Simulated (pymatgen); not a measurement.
# Neutron powder lines of TaFe₂

TaFe₂ is hexagonal, space group P6₃/mmc (No. 194). This is a computed pattern, not a measured one: kinematic neutron intensities for neutrons of 2.41 Å from 10° to 85°, with B factors of 0.8 to 1.1 Å², nuclear scattering alone. Lines under 1 % of the strongest are left out.

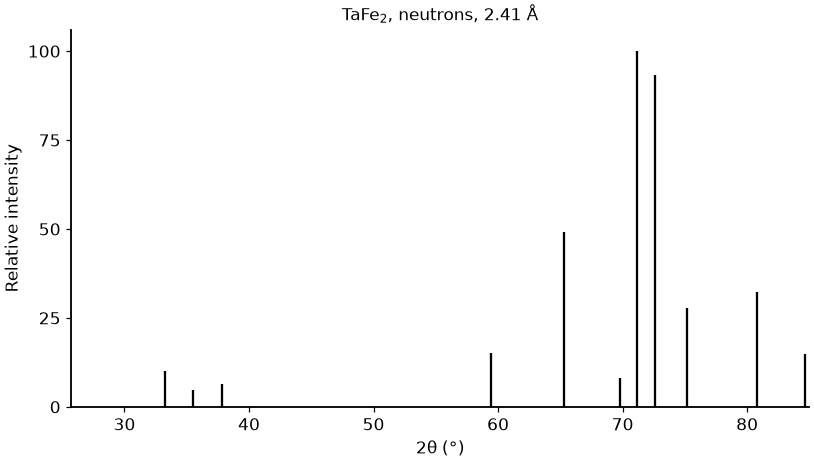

**What d belongs to the highest line, at 2θ = 71.14°?** d = λ / (2 sin θ) = 2.4100 / (2 × sin 35.570°) = 2.072 Å; the planes are (112).

**Where would the line at 75.14° stand with neutrons of 1.8 Å?** The spacing stays at 1.976 Å, so sin θ = 1.8 / (2 × 1.976) = 0.4555 and 2θ = 54.2°.

**(110) stands at 59.39° and (004) at 75.14°. What are a and c of this hexagonal cell?** (110) gives a = d√(4(h² + hk + k²)/3) = 2.432 × 2.000 = 4.86 Å; (004) gives c = 4d = 4 × 1.976 = 7.90 Å.

**How many lines reach a fifth of the strongest?** Five: at 65.3°, 71.1°, 72.6°, 75.1° and 80.8°.

The run (pymatgen, neutron powder pattern, TaFe2) took 1.2 s on 1 thread of Arm Neoverse V2, shared host.
